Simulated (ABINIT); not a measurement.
AlFe: hubbard response calculation (part 1 of 4)

- system: AlFe (2 atoms in the cell)
- method: Kohn-Sham DFT of a periodic cell, PBEsol, DFT+U, JTH PAW PBE v2.0, spin-polarised (ABINIT 10.8.3)

The structure derives from an entry of the Crystallography Open Database.

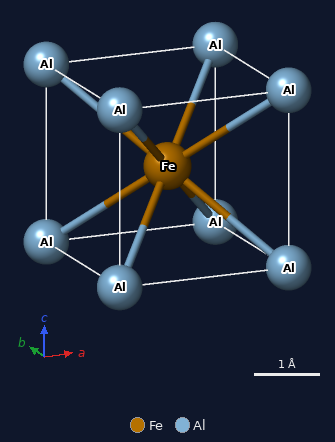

The input geometry (ball-and-stick view of the cell of the calculation, seen slightly off an axis). An atom can appear more than once, as a periodic image. Near neighbours in the periodic cell (some may lie outside the picture): Fe has 8 Al at 2.47 Å; Al has 8 Fe at 2.47 Å.

The input:
```
# Datasets
ndtset 4

# Pseudopotentials
pp_dirpath "./"
pseudos "Fe.GGA_PBE-JTH.xml, Al.GGA_PBE-JTH.xml"

# Structure
acell 3*1.0 Angstrom
rprim
     2.8465503300     0.0000000000     0.0000000000
     0.0000000000     2.8465503300     0.0000000000
     0.0000000000     0.0000000000     2.8465503300
ntypat 2
znucl 26 13
natom 2
typat 1 2
chkprim 0
chksymtnons 0
tolsym 1.0e-6
xred
            1/2            1/2            1/2
            0.0            0.0            0.0

# Plane-wave basis
ecut 26.0
pawecutdg 48.0
pawxcdev 0
ecutsm 0.5

# k points
kptopt 2
ngkpt 4 4 4
nshiftk 1
shiftk 0.0 0.0 0.0

# Exchange and correlation
ixc -116133

# Bands and occupations
nband 15
occopt 3
tsmear 0.136 eV

# Spin
nsppol 2
spinat
     0.0000000000     0.0000000000     3.0000000000
     0.0000000000     0.0000000000     0.0000000000
nsym 1

# DFT+U
usepawu 1
lpawu 2 -1
upawu 2.0 0.0 eV
jpawu 0.0 0.0 eV
dmatpuopt 3

# SCF cycle
nstep 120
tolvrs 1.0e-9

# Output
prteig 0
prtebands 0
prtden 0
prtwf 0

# Linear response
irdwfk 1
macro_uj 1
pawujat 1
pawujv1 -0.15 eV
pawujv2 -0.05 eV
pawujv3 0.05 eV
pawujv4 0.15 eV
```

File gs.abi:
```
# Pseudopotentials
pp_dirpath "./"
pseudos "Fe.GGA_PBE-JTH.xml, Al.GGA_PBE-JTH.xml"

# Structure
acell 3*1.0 Angstrom
rprim
     2.8465503300     0.0000000000     0.0000000000
     0.0000000000     2.8465503300     0.0000000000
     0.0000000000     0.0000000000     2.8465503300
ntypat 2
znucl 26 13
natom 2
typat 1 2
chkprim 0
chksymtnons 0
tolsym 1.0e-6
xred
            1/2            1/2            1/2
            0.0            0.0            0.0

# Plane-wave basis
ecut 26.0
pawecutdg 48.0
pawxcdev 0
ecutsm 0.5

# k points
kptopt 2
ngkpt 4 4 4
nshiftk 1
shiftk 0.0 0.0 0.0

# Exchange and correlation
ixc -116133

# Bands and occupations
nband 15
occopt 3
tsmear 0.136 eV

# Spin
nsppol 2
spinat
     0.0000000000     0.0000000000     3.0000000000
     0.0000000000     0.0000000000     0.0000000000
nsym 1

# DFT+U
usepawu 1
lpawu 2 -1
upawu 2.0 0.0 eV
jpawu 0.0 0.0 eV
dmatpuopt 3

# SCF cycle
nstep 120
tolvrs 1.0e-9

# Output
prteig 0
prtebands 0
prtden 0
```

Run as:
```bash
abinit gs.abi > log 2>&1
ln -s gso_WFK runi_DS1_WFK
ln -s gso_WFK runi_DS2_WFK
ln -s gso_WFK runi_DS3_WFK
ln -s gso_WFK runi_DS4_WFK
abinit run.abi > log 2>&1
lruj runo_DS1_LRUJ.nc runo_DS2_LRUJ.nc runo_DS3_LRUJ.nc runo_DS4_LRUJ.nc > lruj.log 2>&1
```

Output:
```
.Version 10.8.3 of ABINIT
 DATASET    1 : space group P1 (#  1); Bravais aP (primitive triclinic)
================================================================================
 Values of the parameters that define the memory need for DATASET  1.
     intxc =       0    ionmov =       0      iscf =      17    lmnmax =      18
     lnmax =       6     mgfft =      27  mpssoang =       3    mqgrid =    3001
     natom =       2  nloc_mem =       2    nspden =       2   nspinor =       1
    nsppol =       2      nsym =       1    n1xccc =       1    ntypat =       2
    occopt =       3   xclevel =       2
       mpw =        1004          nfft =       19683          nkpt =          36
 PAW method is used; the additional fine FFT grid is defined by:
   mgfftf=        36    nfftf =     46656
================================================================================
================================================================================

 DATASET    2 : space group P1 (#  1); Bravais aP (primitive triclinic)
================================================================================
 Values of the parameters that define the memory need for DATASET  2.
     intxc =       0    ionmov =       0      iscf =      17    lmnmax =      18
     lnmax =       6     mgfft =      27  mpssoang =       3    mqgrid =    3001
     natom =       2  nloc_mem =       2    nspden =       2   nspinor =       1
    nsppol =       2      nsym =       1    n1xccc =       1    ntypat =       2
    occopt =       3   xclevel =       2
       mpw =        1004          nfft =       19683          nkpt =          36
 PAW method is used; the additional fine FFT grid is defined by:
   mgfftf=        36    nfftf =     46656
================================================================================
================================================================================

 DATASET    3 : space group P1 (#  1); Bravais aP (primitive triclinic)
================================================================================
 Values of the parameters that define the memory need for DATASET  3.
     intxc =       0    ionmov =       0      iscf =      17    lmnmax =      18
     lnmax =       6     mgfft =      27  mpssoang =       3    mqgrid =    3001
     natom =       2  nloc_mem =       2    nspden =       2   nspinor =       1
    nsppol =       2      nsym =       1    n1xccc =       1    ntypat =       2
    occopt =       3   xclevel =       2
       mpw =        1004          nfft =       19683          nkpt =          36
 PAW method is used; the additional fine FFT grid is defined by:
   mgfftf=        36    nfftf =     46656
================================================================================
================================================================================

 DATASET    4 : space group P1 (#  1); Bravais aP (primitive triclinic)
================================================================================
 Values of the parameters that define the memory need for DATASET  4.
     intxc =       0    ionmov =       0      iscf =      17    lmnmax =      18
     lnmax =       6     mgfft =      27  mpssoang =       3    mqgrid =    3001
     natom =       2  nloc_mem =       2    nspden =       2   nspinor =       1
    nsppol =       2      nsym =       1    n1xccc =       1    ntypat =       2
    occopt =       3   xclevel =       2
       mpw =        1004          nfft =       19683          nkpt =          36
 PAW method is used; the additional fine FFT grid is defined by:
   mgfftf=        36    nfftf =     46656
================================================================================
================================================================================

--------------------------------------------------------------------------------
------------- Echo of variables that govern the present computation ------------
--------------------------------------------------------------------------------
 -outvars: echo values of preprocessed input variables --------
            acell      1.8897261259E+00  1.8897261259E+00  1.8897261259E+00 Bohr
              amu      5.58470000E+01  2.69815390E+01
         atvshift1      -0.00551   -0.00551   -0.00551   -0.00551   -0.00551
                        -0.00551   -0.00551   -0.00551   -0.00551   -0.00551
                         0.00000    0.00000    0.00000    0.00000    0.00000
                         0.00000    0.00000    0.00000    0.00000    0.00000
         atvshift2      -0.00184   -0.00184   -0.00184   -0.00184   -0.00184
                        -0.00184   -0.00184   -0.00184   -0.00184   -0.00184
                         0.00000    0.00000    0.00000    0.00000    0.00000
                         0.00000    0.00000    0.00000    0.00000    0.00000
         atvshift3       0.00184    0.00184    0.00184    0.00184    0.00184
                         0.00184    0.00184    0.00184    0.00184    0.00184
                         0.00000    0.00000    0.00000    0.00000    0.00000
                         0.00000    0.00000    0.00000    0.00000    0.00000
         atvshift4       0.00551    0.00551    0.00551    0.00551    0.00551
                         0.00551    0.00551    0.00551    0.00551    0.00551
                         0.00000    0.00000    0.00000    0.00000    0.00000
                         0.00000    0.00000    0.00000    0.00000    0.00000
          chkprim           0
      chksymtnons           0
           diemix      4.50000000E-01
        dmatpuopt           3
             ecut      2.60000000E+01 Hartree
           ecutsm      5.00000000E-01 Hartree
           irdwfk           1
              ixc     -116133
           jdtset        1    2    3    4
           kptopt           2
         kptrlatt        4    0    0      0    4    0      0    0    4
          kptrlen      2.15168021E+01
            lpawu           2      -1
         macro_uj        1
            natom           2
            nband          15
        natvshift        5
           ndtset           4
            ngfft          27      27      27
          ngfftdg          36      36      36
             nkpt          36
           nspden           2
           nsppol           2
            nstep         120
             nsym           1
           ntypat           2
           occopt           3
        pawecutdg      4.80000000E+01 Hartree
           pawujv1    -5.5123983263E-03 Hartree
           pawujv2    -1.8374661088E-03 Hartree
           pawujv3     1.8374661088E-03 Hartree
           pawujv4     5.5123983263E-03 Hartree
         pawxcdev           0
           prtden           0
        prtebands           0
           prteig           0
            prtwf           0
            rprim      2.8465503300E+00  0.0000000000E+00  0.0000000000E+00
                       0.0000000000E+00  2.8465503300E+00  0.0000000000E+00
                       0.0000000000E+00  0.0000000000E+00  2.8465503300E+00
          spgroup           1
           spinat      0.0000000000E+00  0.0000000000E+00  3.0000000000E+00
                       0.0000000000E+00  0.0000000000E+00  0.0000000000E+00
           tolsym      1.00000000E-06
           tolvrs      1.00000000E-09
           tsmear      4.99790782E-03 Hartree
            typat      1  2
            upawu      7.34986444E-02  0.00000000E+00 Hartree
          usepawu           1
           useylm           1
           xangst      1.4232751650E+00  1.4232751650E+00  1.4232751650E+00
                       0.0000000000E+00  0.0000000000E+00  0.0000000000E+00
            xcart      2.6896002637E+00  2.6896002637E+00  2.6896002637E+00
                       0.0000000000E+00  0.0000000000E+00  0.0000000000E+00
             xred      5.0000000000E-01  5.0000000000E-01  5.0000000000E-01
                       0.0000000000E+00  0.0000000000E+00  0.0000000000E+00
            znucl       26.00000   13.00000

================================================================================

 chkinp: Checking input parameters for consistency, jdtset=   1.

 chkinp: Checking input parameters for consistency, jdtset=   2.

 chkinp: Checking input parameters for consistency, jdtset=   3.

 chkinp: Checking input parameters for consistency, jdtset=   4.

================================================================================
== DATASET  1 ==================================================================

--- !DatasetInfo
iteration_state: {dtset: 1, }
dimensions: {natom: 2, nkpt: 36, mband: 15, nsppol: 2, nspinor: 1, nspden: 2, mpw: 1004, }
cutoff_energies: {ecut:  26.0, pawecutdg:  48.0, }
electrons: {nelect:   1.90000000E+01, charge:   0.00000000E+00, occopt:   3.00000000E+00, tsmear:   4.99790782E-03, }
meta: {optdriver: 0, ionmov: 0, optcell: 0, iscf: 17, paral_kgb: 0, }
...

 Real(R)+Recip(G) space primitive vectors, cartesian coordinates (Bohr,Bohr^-1):
 R(1)=  5.3792005  0.0000000  0.0000000  G(1)=  0.1859012  0.0000000  0.0000000
 R(2)=  0.0000000  5.3792005  0.0000000  G(2)=  0.0000000  0.1859012  0.0000000
 R(3)=  0.0000000  0.0000000  5.3792005  G(3)=  0.0000000  0.0000000  0.1859012
 Unit cell volume ucvol=  1.5565146E+02 bohr^3
 Angles (23,13,12)=  9.00000000E+01  9.00000000E+01  9.00000000E+01 degrees

 Coarse grid specifications (used for wave-functions):

 getcut: wavevector=  0.0000  0.0000  0.0000  ngfft=  27  27  27
         ecut(hartree)=     26.000   => boxcut(ratio)=   2.10574

 Fine grid specifications (used for densities):

 getcut: wavevector=  0.0000  0.0000  0.0000  ngfft=  36  36  36
         ecut(hartree)=     48.000   => boxcut(ratio)=   2.14585

--- Pseudopotential description ------------------------------------------------
- pspini: atom type   1  psp file is ./Fe.GGA_PBE-JTH.xml
 Pseudopotential format is: paw10
 basis_size (lnmax)=  6 (lmn_size= 18), orbitals=   0   0   1   1   2   2
 Spheres core radius: rc_sph= 2.11531574
 Shapefunction is SIN type: shapef(r)=[sin(pi*r/rshp)/(pi*r/rshp)]**2
 Radius for shape functions =  1.80687083
 Compensation charge density is not taken into account in XC energy/potential

- pspini: atom type   2  psp file is ./Al.GGA_PBE-JTH.xml
 Pseudopotential format is: paw10
 basis_size (lnmax)=  4 (lmn_size=  8), orbitals=   0   0   1   1
 Spheres core radius: rc_sph= 1.90363307
 Shapefunction is SIN type: shapef(r)=[sin(pi*r/rshp)/(pi*r/rshp)]**2
 Radius for shape functions =  1.60786206
 Compensation charge density is not taken into account in XC energy/potential

   5.21129873E+02                                ecore*ucvol(ha*bohr**3)
--------------------------------------------------------------------------------

-inwffil : will read wavefunctions from disk file runi_DS1_WFK

 ******************************************
 DFT+U Method used: FLL
 ******************************************

================================================================================

--- !BeginCycle
iteration_state: {dtset: 1, }
solver: {iscf: 17, nstep: 120, nline: 4, wfoptalg: 10, }
tolerances: {tolvrs: 1.00E-09, }
...

     iter   Etot(hartree)      deltaE(h)  residm     nres2   difmagsph maxmagsph
 ETOT  1  -126.44018648119    -1.264E+02 8.328E-05 9.458E-02 1.423E+00 1.423E+00
 ETOT  2  -126.44028419282    -9.771E-05 5.860E-05 1.939E-01 5.085E-03 1.418E+00
 ETOT  3  -126.44006683106     2.174E-04 7.552E-05 1.586E-03 5.466E-03 1.413E+00
 ETOT  4  -126.44007333427    -6.503E-06 3.437E-05 2.318E-03 9.131E-03 1.403E+00
 ETOT  5  -126.44007183220     1.502E-06 1.524E-05 3.612E-03 5.666E-02 1.460E+00
 ETOT  6  -126.44006676268     5.070E-06 2.622E-05 1.278E-03 1.673E-04 1.460E+00
 ETOT  7  -126.44006355229     3.210E-06 8.211E-06 1.953E-05 2.676E-03 1.463E+00
 ETOT  8  -126.44006354116     1.113E-08 3.545E-05 1.384E-05 3.689E-03 1.459E+00
 ETOT  9  -126.44006353318     7.983E-09 4.797E-06 8.607E-07 6.455E-04 1.458E+00
 ETOT 10  -126.44006353319    -1.164E-11 2.953E-05 8.416E-08 1.497E-04 1.458E+00
 ETOT 11  -126.44006353306     1.330E-10 4.192E-06 2.936E-08 2.497E-05 1.458E+00
 ETOT 12  -126.44006353299     6.717E-11 2.600E-05 1.074E-09 1.241E-05 1.458E+00
 ETOT 13  -126.44006353300    -4.519E-12 3.728E-06 2.531E-10 1.642E-05 1.458E+00

 At SCF step   13       nres2   =  2.53E-10 < tolvrs=  1.00E-09 =>converged.

 Cartesian components of stress tensor (hartree/bohr^3)
  sigma(1 1)= -1.62614737E-04  sigma(3 2)= -3.11144497E-10
  sigma(2 2)= -1.62631791E-04  sigma(3 1)= -1.36096096E-08
  sigma(3 3)= -1.62583712E-04  sigma(2 1)=  4.57804498E-09
```

Run time: the ABINIT run behind this (2 atoms in its input) needed 2.8 min (wall time) on one thread of Intel Xeon 6975P-C (Granite Rapids). The host was shared with other jobs, which can slow a run.
